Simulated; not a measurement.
# SrCd: vibrational heat capacity

SrCd (space group Pm3̄m, No. 221), a = 3.976 Å. The phonons behind the curve were computed with PBEsol from force constants that density-functional perturbation theory gave on 4 × 4 × 4 wavevectors (a plane-wave cutoff of 420 eV and 12 × 12 × 12 k-points), at the computed lattice constants.

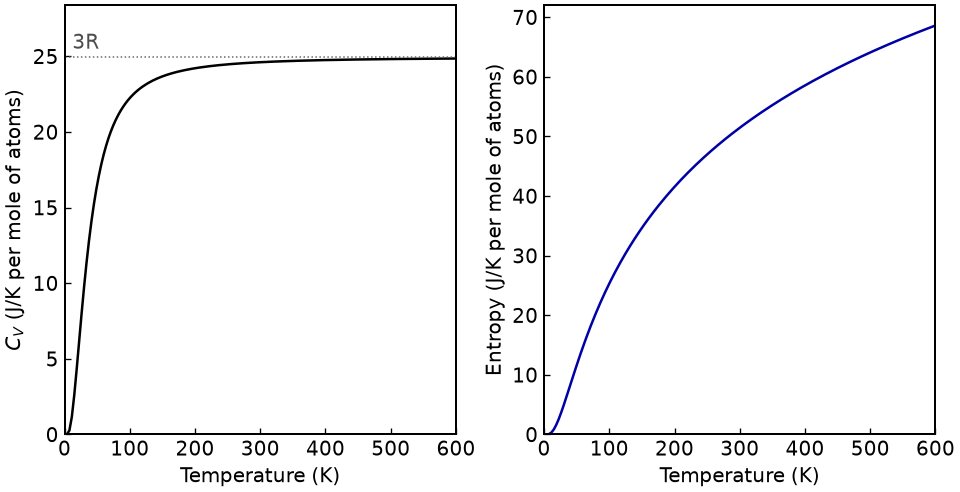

At 300 K the heat capacity is 24.6 J/K per mole of atoms, 99 % of the classical 3R = 24.9. Half of 3R is reached at 37 K and 90 % at 104 K. The highest phonon frequency is 119 cm⁻¹, which corresponds to 171 K: far below that temperature the stiffest modes are hardly excited. The vibrational entropy at 300 K is 51.4 J/K per mole of atoms. The calculation is harmonic and at constant volume, so a measured heat capacity at constant pressure lies somewhat higher at high temperature.

Run time: 8.6 min on 4 threads of Arm Neoverse V2, shared host (DFPT phonons, PBEsol, SrCd, 2 atoms, k-mesh 12×12×12, cutoff 420 eV, q-mesh 4×4×4).
